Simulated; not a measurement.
## Electronic structure of GaSb in real space

Input

```
crystal:
  lattice:
    - [0.0, 3.059, 3.059]
    - [3.059, 0.0, 3.059]
    - [3.059, 3.059, 0.0]
  atoms:
    - { symbol: Ga, position: [0.0, 0.0, 0.0] }
    - { symbol: Sb, position: [0.25, 0.25, 0.25] }
basis:
  ecutwfc: 550.0
kpoints:
  mp_grid:
    grid: [6, 6, 6]
  band_path:
    path:
      - [-0.375, 0.0, 0.375]
      - [0.0, 0.0, 0.0]
      - [0.0, 0.0, 0.5]
      - [-0.5, -0.25, 0.25]
      - [-0.5, -0.5, 0.0]
    npoints: 10
hamiltonian:
  xc: r2scan
scf:
  n_extra_bands: 6
  occupations:
    method: fixed
output:
  write_density: true
  write_potential: true
  volumetric_format: npy
  elf: true
  bader: true
```

Launched as:

```sh
python bands_gasb.py
```

Below, planes, directions and counts refer to the conventional cell (a = 6.12 Å, b = 6.12 Å, c = 6.12 Å, α = 90.00°, β = 90.00°, γ = 90.00°).

Space group F-43m.

Computed with DFT r2SCAN, plane waves, PAW.

Core electrons are frozen (PAW), and the valence fields are smoothed inside the atomic spheres.

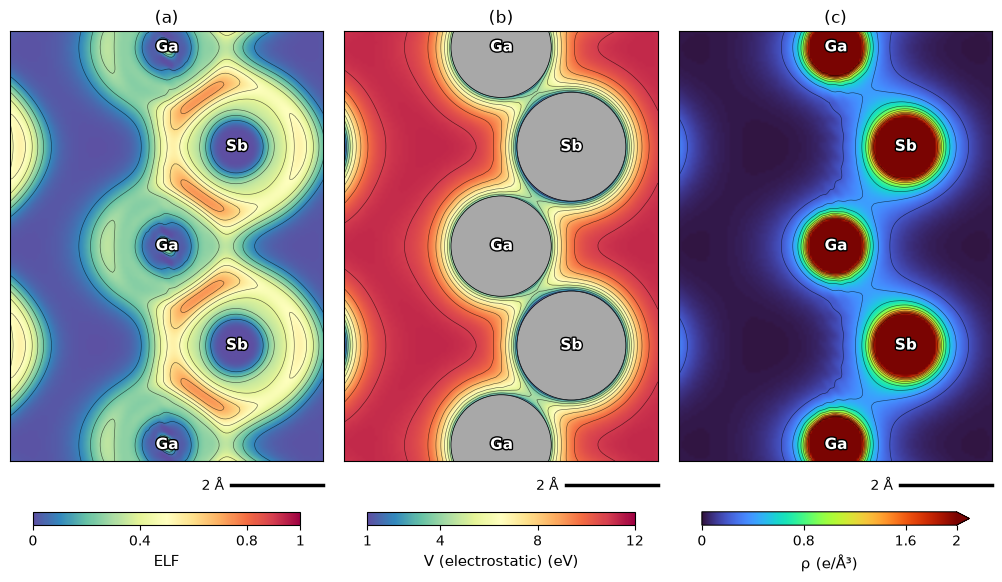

Figure 1. (a) ELF; (b) electrostatic potential energy of an electron; (c) valence charge density (pseudo) on the (011) plane of the conventional cell. Grey discs cover the atomic cores in the potential map.

Q: Read the bonding off the picture.

A:
- Atoms in the plane: Ga and Sb.
- Ga–Sb (2.65 Å): ρ at the midpoint is about 0.43 e/Å³; the ELF peaks at about 0.75 between the atoms.
- Between the atoms the lowest density in this plane is 0.01 e/Å³.
- Outside the cores the potential energy rises away from the atoms and is highest about 2.6 Å from the nearest atoms; its zero is arbitrary.

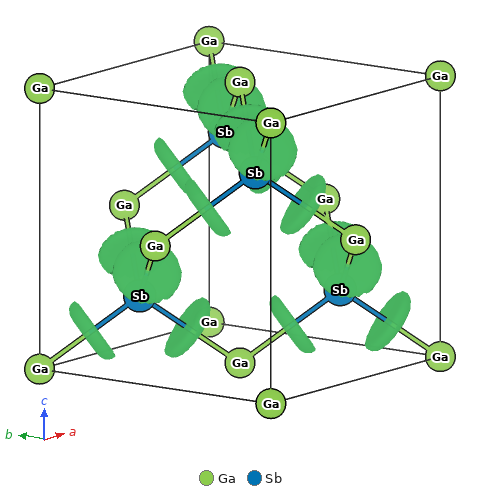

Figure 2. Isosurface of the electron localisation function at 0.65 (green), seen at an oblique angle. Core shells and regions of very low density are left out. Sticks mark near contacts.

Q: Describe the localisation domains.

A: The ELF exceeds this value in 16 regions between bonded Ga–Sb atoms (shared pairs), counted in one cell of 8 atoms. Any copies at cell faces, edges or corners count once.

Q: Metal or insulator at this level of theory?

A: It is gapped, with a Kohn–Sham gap of 0.47 eV on the k-point mesh, an upper bound to the gap of this method.

Timing: the run behind this (2 atoms in its input) took 16 s of wall time on one thread of Intel Xeon 6975P-C (Granite Rapids). The host was shared, so the time is rough. The program was a development build.
